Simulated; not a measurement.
Single-point calculation, with input and output: Sn32PO31 (part 1 of 2)

The run: single-point calculation of Sn32PO31 (defect cell, 64 atoms in the cell). Method and program: DFT PBE, scalar-relativistic, plane waves, PAW, spin-polarised.

The structure derives from an entry of the Crystallography Open Database.

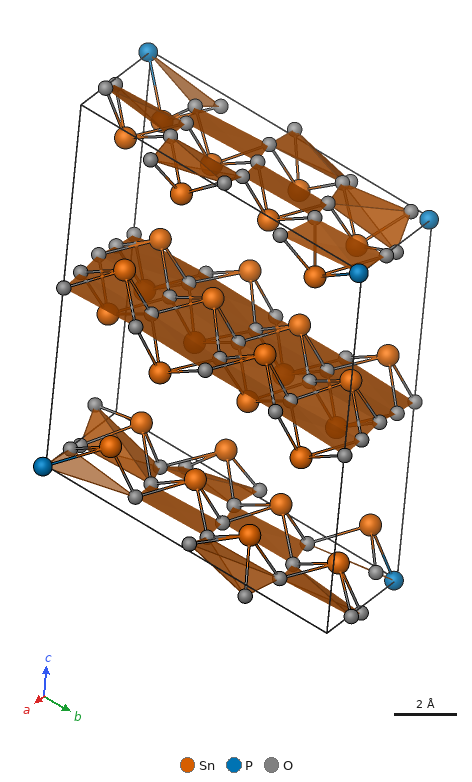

Fig. 1: The input geometry (polyhedral view of the cell of the calculation, seen slightly off an axis; polyhedra are completed across the faces of the cell). An atom can appear more than once, as a periodic image.

The input
```yaml
crystal:
  lattice:
    - [-7.5972, -7.5972, 0.0]
    - [7.5972, -7.5972, 0.0]
    - [0.0, 7.5972, 9.6816]
  atoms:
    - { symbol: Sn, position: [0.9376940004, 0.1869893945, 0.6195663966] }
    - { symbol: Sn, position: [0.9325567339, 0.1966185611, 0.1341471087] }
    - { symbol: Sn, position: [0.6855602324, 0.4384037852, 0.6203226108] }
    - { symbol: Sn, position: [0.9325993274, 0.6937760782, 0.1192009177] }
    - { symbol: Sn, position: [0.441420767, 0.1883856727, 0.6316276297] }
    - { symbol: Sn, position: [0.6922265541, 0.440059289, 0.1198368139] }
    - { symbol: Sn, position: [0.9256893991, 0.6843021682, 0.614139092] }
    - { symbol: Sn, position: [0.4509298055, 0.1867776042, 0.1238255847] }
    - { symbol: Sn, position: [0.6709262358, 0.9436318722, 0.1195322177] }
    - { symbol: Sn, position: [0.1836410513, 0.4441269159, 0.6248365701] }
    - { symbol: Sn, position: [0.4309175395, 0.6788835392, 0.123175637] }
    - { symbol: Sn, position: [0.691606434, 0.9305419653, 0.6223073358] }
    - { symbol: Sn, position: [0.1871463436, 0.4232063029, 0.1188029126] }
    - { symbol: Sn, position: [0.4322755072, 0.6831216394, 0.6223431834] }
    - { symbol: Sn, position: [0.2222812734, 0.9413668854, 0.1569400086] }
    - { symbol: Sn, position: [0.1830005828, 0.9365946603, 0.6188115555], spin: 0.01 }
    - { symbol: Sn, position: [0.8124970304, 0.3125064891, 0.3744954086] }
    - { symbol: Sn, position: [0.5663105369, 0.0644281204, 0.385523569] }
    - { symbol: Sn, position: [0.8197056353, 0.3272658646, 0.8782824848] }
    - { symbol: Sn, position: [0.57333006, 0.0672152494, 0.8761465794] }
    - { symbol: Sn, position: [0.7899643465, 0.7977496859, 0.8625530352] }
    - { symbol: Sn, position: [0.314398417, 0.3099801516, 0.3835139321] }
    - { symbol: Sn, position: [0.5582482292, 0.5719785684, 0.8805052985] }
    - { symbol: Sn, position: [0.8127164381, 0.8150259371, 0.3727058339] }
    - { symbol: Sn, position: [0.0714905698, 0.0720044538, 0.3815419815] }
    - { symbol: Sn, position: [0.3216902281, 0.3102324142, 0.8776977292] }
    - { symbol: Sn, position: [0.554295125, 0.5608807293, 0.3722009213] }
    - { symbol: Sn, position: [0.0559957798, 0.0713802055, 0.8473089609] }
    - { symbol: Sn, position: [0.3054823157, 0.8219586263, 0.8886850263] }
    - { symbol: Sn, position: [0.0565760937, 0.5550738451, 0.8800895188] }
    - { symbol: Sn, position: [0.3200756806, 0.8162789584, 0.3836072013] }
    - { symbol: Sn, position: [0.0609057528, 0.5642243912, 0.374995594] }
    - { symbol: P, position: [0.0148569109, -0.0068446653, -0.0034902868], spin: 0.02 }
    - { symbol: O, position: [0.0007741753, 0.0021551839, 0.4935151166] }
    - { symbol: O, position: [-0.0047957741, 0.5039537393, 0.4975492262] }
    - { symbol: O, position: [0.491935456, -0.0024162528, -0.0205741522] }
    - { symbol: O, position: [0.7508232525, 0.2505529683, 0.4994236251] }
    - { symbol: O, position: [0.0153696497, 0.5114302822, 0.0227410895] }
    - { symbol: O, position: [0.5092561502, 0.0010102717, 0.5121645185] }
    - { symbol: O, position: [0.7651791329, 0.2597821605, -0.0012936196], spin: 0.01 }
    - { symbol: O, position: [0.4930134188, 0.4956541316, 0.4962827689] }
    - { symbol: O, position: [0.7310441523, 0.7644714079, 0.0022553647] }
    - { symbol: O, position: [0.2573668127, 0.258149316, 0.5151195357] }
    - { symbol: O, position: [0.503139822, 0.5043393303, 0.0017125731] }
    - { symbol: O, position: [0.7408536944, 0.7443414785, 0.4869752016] }
    - { symbol: O, position: [0.2608801728, 0.2226887502, -0.0104021785], spin: 0.01 }
    - { symbol: O, position: [0.2327293338, 0.7371412395, 0.0122729582] }
    - { symbol: O, position: [0.2474242979, 0.7498019009, 0.4996111427], spin: 0.01 }
    - { symbol: O, position: [0.7483370872, 0.0218588719, 0.0189942782] }
    - { symbol: O, position: [0.0019502963, 0.2569218186, 0.5039910202] }
    - { symbol: O, position: [0.7528912832, -0.0003128132, 0.4986410765] }
    - { symbol: O, position: [0.0025256087, 0.2525485837, -0.0350398922] }
    - { symbol: O, position: [0.7403604364, 0.493088317, 0.4870389918] }
    - { symbol: O, position: [-0.0567309, 0.7006979266, -0.0446291355] }
    - { symbol: O, position: [0.321827328, -0.0031081986, 0.0662011326] }
    - { symbol: O, position: [0.5064366657, 0.2529258015, 0.5115838973] }
    - { symbol: O, position: [0.752070128, 0.5121134404, 0.0024884815] }
    - { symbol: O, position: [-0.0030569146, 0.7540562971, 0.499480654] }
    - { symbol: O, position: [0.252895616, 0.0009143172, 0.4986281126] }
    - { symbol: O, position: [0.5128184107, 0.2533431934, -0.0058721308] }
    - { symbol: O, position: [0.2428218939, 0.4954109713, 0.4932213355] }
    - { symbol: O, position: [0.4803241668, 0.7494960482, -0.0024446006] }
    - { symbol: O, position: [0.2578054776, 0.483619986, 0.004332107] }
    - { symbol: O, position: [0.50336763, 0.7504428684, 0.5083804104] }
magnetization:
  spin_polarized: true
basis:
  ecutwfc: 420
  fft_grid_basis: typed
kpoints:
  mp_grid: { grid: [1, 1, 1] }
hamiltonian:
  xc: pbe
  pseudopotentials: { kind: paw }
scf:
  occupations: { method: gaussian, width: 0.05 }
  n_extra_bands: 23
output:
  forces: true
  stress: false
  eigenvalues: true
  bader: false
  write_density: false
  volumetric_format: npy
  populations: true
  band_densities:
    - { e_range: [-0.25, 0.25] }
    - { e_range: [-1.2, 0.0] }
    - { e_range: [0.0, 1.2] }
    - { e_range: [-0.07, 0.21] }
    - { e_range: [0.45, 0.53] }
    - { e_range: [-1.06, -0.5] }
    - { e_range: [-2.01, -1.29] }
  dos:
    e_range: [-30, 8]
    de: 0.02
    method: { smearing: { sigma: 0.03, scheme: gaussian } }
    projected: { site_lists: { O: [O], P: [P], Sn: [Sn] } }
checkpoint:
  read: start.run
  write: ck
  compress: false
  write_wavefunctions: false
  write_every: 100000
```

Run on 8 threads of Intel Xeon (Granite Rapids), 32 GiB of memory available, shared host.

Launched with:
```bash
dft run input.yaml --threads 8 --pin off --max-ram 16384MiB --backend cpu --events-out ev --progress --plain --runs-dir out
```

Output
```
Warning: the band count 343 (scf.n_extra_bands) hosts the net moment |M| = 0.0600 μB (N_el = 639) but caps the reachable moment at 2·n_bands − N_el = 47.0000 μB, below the 384 bands that the automatic rule leaves for it — a moment growing past the seed, or the majority channel's smearing tail, pins there with fewer empty majority states than that count leaves; raise or omit scf.n_extra_bands unless the cap is intended
Warning: checkpoint.read: spin seed differs: saved 61728843a9a1…, current 09118b4491d3…; the loaded state replaces the seed-built initial guess (but the starting_ns of a DFT+U solve that opens without the state's occupation matrices), so the run may converge into the producing seed's basin, or, where the symmetry group that follows from this deck's starting moments and starting_ns does not hold the saved magnetisation, lose that magnetisation at its first build. Where atoms have moved since the state was saved, this difference can also decide whether moments are moved with them. A self-consistent run of this deck without the state starts from its starting moments and, under a DFT+U term, its starting_ns
scf.n_extra_bands = 23 over 320 filled bands (N_el = 639.0): the run solves 343 bands
Engine: dft, x86_64-unknown-linux-gnu
Pseudopotentials: kind: paw
Pseudopotential: Sn, paw, valence charge 14, recommended cutoff 420 eV (normal), Sn.paw
Pseudopotential: P, paw, valence charge 5, recommended cutoff 420 eV (normal), P.paw
Pseudopotential: O, paw, valence charge 6, recommended cutoff 420 eV (normal), O.paw
Functional definition: PBE
  parameter kappa = 0.804
  parameter beta = 0.06672455060314922
  exchange = pbe_x(kappa = kappa, mu = beta*pi^2/3)
  correlation = pbe_c(beta = beta)
Crystal: 64 atoms, lattice volume = 1117.594 Å³
Basis set: ecut = 420 eV, 21881 PW (Γ), exchange–correlation on 144×144×180 points (8 copies of the dense FFT grid, shifted against one another)
Bands: 343, of which v1, the nominal top of the filled ones, is band 320 counted from 1 (319 counted from 0)
Symmetry: 1 space group operations
Space group: P1 (ITA 1), of the structure as read, at distance tolerance 1.0e-4 Å
Magnetic group: BNS 1.1 (UNI 1), of the structure as read, at distance tolerance 1.0e-4 Å
k-points: 1
Non-local potential: Sn, projectors of the file, l = 0: 2, l = 1: 2, l = 2: 2, l = 3: 2
Non-local potential: P, projectors of the file, l = 0: 2, l = 1: 2, l = 2: 2
Non-local potential: O, projectors of the file, l = 0: 2, l = 1: 2, l = 2: 1
PAW form: soft (Blöchl's): semilocal exchange-correlation on the pseudo side does not see the compensation charge
PAW one-centre angular grid: Sn, 590 points (default); XC on 64 Gauss nodes
PAW one-centre angular grid: P, 110 points (default); XC on 64 Gauss nodes
PAW one-centre angular grid: O, 110 points (default); XC on 64 Gauss nodes
Initial density: read from a saved state, or passed on in memory by an earlier SCF of this step, an earlier step, the calling program or the single point that the run made first
Stability of the state it starts from, as read at its close in the collinear treatment: not read negative (Ritz values of 1 − χ₀K, real part plus size of imaginary part, from 0.15 to 0.20, by its mixing steps under no symmetry); its run was given moments
Starting moments: Σ|m| = 0.06 μB on 5 of 64 sites; this step starts from the density that it was given
Initial wavefunctions: pseudopotential atomic-orbital guess
Functional: x = pbe(κ = 0.804, μ = 0.2195149727645171), c = pbe(β = 0.06672455060314922)
iter 1 solved again at ethr=4.55e-8 eV; its pass at ethr=3.10e-3 eV (dr2=2.91e-4 eV) is discarded
SCF iter   1: F=—  HF=-211119.233724 eV  |F-HF|=—  |Δ(HF+E_count)|=         —  Δρ=4.33e-7 (↑4.33e-7 ↓3.61e-7)  dr2=5.36e-9  dr2_m=4.02e-10  M=0.715 μB ∫|m|=0.832 μB  β_m=0.30  ethr=4.55e-8  ⟨swp⟩=6.0  Hψ=5173  notcnv=0
eigensolver tolerance schedule: the retry pair's looser diagonalisation over-reported the residual by 54288.78 of it (diagonalisation noise at 3.92 of the residual, at the tolerance the schedule requests for it); recorded, not acted on — ethr = c·dr2/N_el stays at c = 1.0e-1
preconditioner: auto → Resta (q_TF=auto, 2.486 Å⁻¹)  ε∞=3.9  [insulator: Δε(μ)=0.076 eV  Ē_g=16.497 eV  σ=0.050 eV  W_gap=0.72  n_scr=290 (ndim 8)  ℏωp=28.1 eV  f_vac=0.011  D(μ)=12.74/eV (n_scr^D=60)  ε∞_Penn≈3.9]
spin=Collinear: Resta preconditioning applied to the charge; magnetization (m = ρ↑ − ρ↓) channel mixes plain (no charge-response kernel on spin).
SCF iter   2: F=—  HF=-211119.234662 eV  |F-HF|=—  |Δ(HF+E_count)|=   9.37e-4  Δρ=3.44e-7 (↑2.83e-7 ↓3.44e-7)  dr2=2.88e-9  dr2_m=3.22e-10  M=0.715 μB ∫|m|=0.832 μB  β_m=0.25  ethr=1.00e-12  ⟨swp⟩=9.0  Hψ=3534  notcnv=0
SCF iter   3: F=-211119.234662 eV  HF=-211119.234662 eV  |F-HF|=1.46e-10  |Δ(HF+E_count)|=  1.46e-10  Δρ=2.42e-7 (↑1.99e-7 ↓2.42e-7)  dr2=9.25e-10  dr2_m=2.97e-10  M=0.715 μB ∫|m|=0.832 μB  ethr=1.00e-12  ⟨swp⟩=1.0  Hψ=1381  notcnv=0
SCF 1 converged in 3 iterations: F = -211119.234662 eV  dr2 = 9.25e-10
  greatest PAW one-centre occupation: 0.994 electrons in one spin orbital (limit 2), on the Sn atom at site 7 (counted from 0), in its partial waves of l = 2
NSCF: frozen V_eff on 1 k-points
SCF converged after 3 iterations
Magnetization: 0.7152 μB (319.8576 up, 319.1424 down)
Absolute magnetization: 0.8391 μB (∫|ρ↑−ρ↓|, with the PAW one-centre terms)
Spin contamination: 0.0009 ħ² per cell (⟨S²⟩ above its minimum at these occupations)
Per-site moments (μB) at R_I (Å): [(0.003438600706924841, 0.9088541185516497), (0.004596786003469995, 0.8923231394799286), (0.001959948044366342, 0.9120973412734529), (0.002210284095124375, 0.8668727871574582), (0.001878893435614595, 0.9174353342066324), (0.0021411537931148123, 0.9056575342876426), (0.001335850866413821, 0.911190372285672), (0.00039421690983567617, 0.8718528865270052), (0.0020978771922334186, 0.8841308697549932), (0.0014656080831143936, 0.9151457616991814), (0.002050120834538887, 0.9148437351483313), (0.0017756098658708863, 0.9062274258879421), (0.0016703532066673704, 0.8819843767883428), (0.002124591861406694, 0.9125878510664597), (0.0024734594324012592, 0.8624148468782138), (0.005522886344799055, 0.915120320580128), (0.002310950988932476, 0.9107210712352226), (0.002547953631002442, 0.9083758047637168), (0.0013777499599522622, 0.88074778478085), (0.00294930851030954, 0.8967000845612979), (0.001980216588579574, 0.8752712373598637), (0.0017517641048489868, 0.9080819016641289), (0.0016651363687845558, 0.9057278370101085), (0.002059789704723067, 0.9165144203051683), (0.0016495206865177986, 0.9090221539396752), (0.002364603939609775, 0.9008624781099484), (0.001259744010072212, 0.9183425515268564), (0.004679058666119143, 0.8731868566869202), (0.0014525623193900948, 0.8668646310183746), (0.0010766850437627185, 0.8757676473529873), (0.0035682126863971083, 0.9131391997462418), (0.0038372825179204396, 0.9168346979394106), (0.017761525686527575, 1.0347038061088838), (0.0008403509246618506, 0.9090221539396752), (-0.00039258131461449936, 0.911190372285672), (0.0004922188099959443, 0.8981197877470003), (0.004539153470253281, 0.9199247251717052), (1.121723013290143e-5, 0.9014527552643137), (0.0010541454316553122, 0.9062274258879421), (0.006410349053937206, 0.9000921863814043), (-0.00026720763106231394, 0.9080819016641289), (0.003023138146197782, 0.8841308697549932), (-0.0007624719521324316, 0.9181280534404193), (0.003964897600873896, 0.9057278370101085), (-0.000595550138843474, 0.9146402465076), (0.0059191001645447685, 0.8903349305593382), (0.00417115288949532, 0.8836283865605671), (0.010954456956697575, 0.920064060510331), (0.0046534353168609125, 0.8923231394799286), (0.0026600859129448434, 0.9088541185516497), (0.002550238244667635, 0.9083758047637168), (0.002475637285245779, 0.8731868566869202), (0.0018364252603608369, 0.9107210712352226), (0.0019788825156875026, 0.8668727871574582), (0.0003133855581594529, 0.8624148468782138), (0.0024125473826856043, 0.9120973412734529), (0.0005020622650733315, 0.899491420210835), (0.0032758107463086265, 0.915120320580128), (0.00438451441774449, 0.9131391997462418), (0.0008173230899145856, 0.9055393932332151), (0.0010468684133130694, 0.9168346979394106), (0.0011355357198697305, 0.8888776894943548), (0.0013048606207196418, 0.8956268322789359), (0.0023309902856195495, 0.9125878510664597)]
Free energy (F): -211119.234662 eV
Harris-Foulkes:  -211119.234662 eV  (|F-HF|=1.46e-10)
Internal energy: -211119.218741 eV  (E = F + TS)
E sigma→0 (E₀):  -211119.226701 eV
Entropy (-TS):   -0.015921 eV (-0.249 meV/atom)
Fermi energy:    9.866962 eV
```

Time and hardware: the run behind this (64 atoms in its input, 3 SCF iterations) took 13 s of wall time on 8 threads of Intel Xeon 6975P-C (Granite Rapids). The machine was shared with other jobs. The program was a development build.
